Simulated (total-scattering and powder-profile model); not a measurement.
# FeMo₆Se₈: the same G(r) from short and from long data

FeMo₆Se₈ (space group R3̄, No. 148), with a = 9.727 Å and c = 11.158 Å (computed by DFT). G(r) was computed from the structure for neutrons, with the data cut at Q = 12 and 25 Å⁻¹.

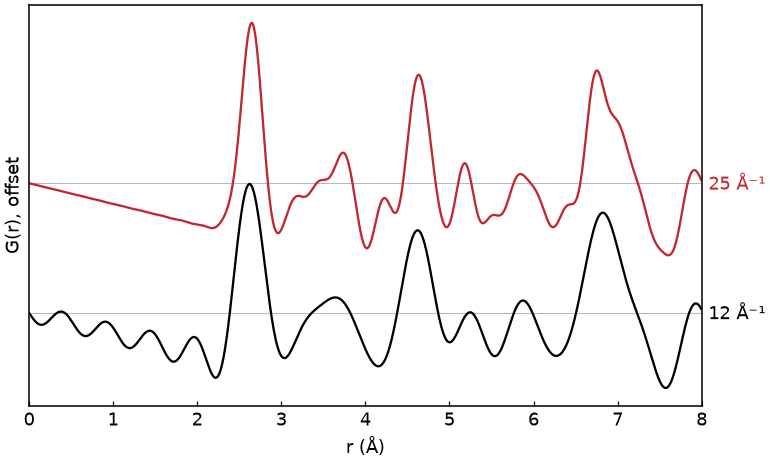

Two distances can be told apart only if they differ by about π/Q_max, which is 0.26 Å at 12 Å⁻¹ and 0.13 Å at 25 Å⁻¹. Thermal motion sets another limit: the pairs at the first distance alone give a peak about 0.20 Å wide, however far the data go. The cut also leaves ripples around every peak, with a period of about 2π/Q_max, 0.52 Å in the lowest curve. They are no distances, though they look like small peaks. The run says nothing on whether this crystal structure is the stable one.
